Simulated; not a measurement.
**Single-point calculation of CH₅BOSi**

- system: CH₅BOSi
- method: RKS B3LYP-D4/def2-TZVPP

The geometry comes from this level: PBE0-D4/def2-TZVP.

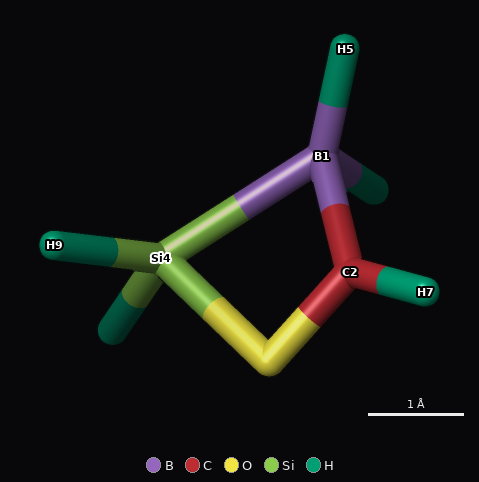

**Figure 1.** The input geometry (stick view, seen at a tilt; atoms are numbered from 1 in the order of the input). Bond lengths as drawn: B–C 1.56 Å, B–H 1.20 to 1.22 Å, B–Si 2.01 Å, C–H 1.10 Å, C–O 1.29 Å, H–Si 1.49 Å and O–Si 1.81 Å.

### Input file
```yaml
crystal:
  periodic: [false, false, false]
  atoms:
    - {symbol: B, position_ang: [0.924667, 0.185169, -0.615136]}
    - {symbol: C, position_ang: [0.147993, -0.436623, 0.583406]}
    - {symbol: O, position_ang: [-1.116529, -0.210302, 0.514871]}
    - {symbol: Si, position_ang: [-0.878905, 1.058829, -0.754772]}
    - {symbol: H, position_ang: [2.040586, 0.602341, -0.513700]}
    - {symbol: H, position_ang: [0.787669, -0.693659, -1.455531]}
    - {symbol: H, position_ang: [0.453708, -1.024843, 1.460030]}
    - {symbol: H, position_ang: [-1.916962, 0.848243, -1.801597]}
    - {symbol: H, position_ang: [-1.241638, 2.302951, -0.025268]}
basis:
  gaussian: {orbitals: def2-TZVPP}
hamiltonian: {xc: {name: B3LYP}, dispersion: d4}
```

Launched with:
```bash
dft run in.yaml --threads 2 --pin off --events-out ev --progress --plain --max-ram 4352MiB
```

### Log
```
Functional definition: B3LYP
  name "B3LYP"
  cite "Stephens, Devlin, Chabalowski & Frisch, J. Phys. Chem. 98, 11623 (1994) doi:10.1021/j100096a001"
  cite "Becke, Phys. Rev. A 38, 3098 (1988) doi:10.1103/PhysRevA.38.3098"
  cite "Lee, Yang & Parr, Phys. Rev. B 37, 785 (1988) doi:10.1103/PhysRevB.37.785"
  cite "Vosko, Wilk & Nusair, Can. J. Phys. 58, 1200 (1980) doi:10.1139/p80-159"
  parameter a0 = 0.2
  parameter ax = 0.72
  parameter ac = 0.81
  exchange = (1 - a0 - ax)*slater_x + ax*b88_x + a0*exact_x
  correlation = (1 - ac)*vwn_rpa_c + ac*lyp_c
1086 factors; their error is unknown
mean field evaluation 1: about -11715.1611 eV, gradient 4.9e1 eV
mean field evaluation 2: about -11711.0564 eV, gradient 6.5e1 eV
mean field evaluation 4: about -11720.7417 eV, gradient 5.6e0 eV
mean field evaluation 8: about -11720.8218 eV, gradient 3.8e-1 eV
mean field -11720.82200545 eV, -430.7322640419 hartree, gradient 7.3e-5 eV, S^2 0.000000; 0 other end points of the search recorded, 0 dependent functions left out
reference -11720.82227092 eV, -430.7322737977 hartree; 19, 19 occupied and 186, 186 virtual orbitals, 1086 factors
Total energy: -11721.09954286 eV, -430.7424633536 hartree
```

### Summary

```tsv
quantity	value
outcome	converged
total energy	−11721.0995 eV
mean-field energy	−11720.8223 eV
dispersion energy	−0.2773 eV
SCF solution under orbital rotations	stable
hardware	2 threads of Arm Neoverse V2, 23 GiB of memory available, shared host
wall time	2.6 s (CPU time 5 s)
peak memory	0.32 GiB
```
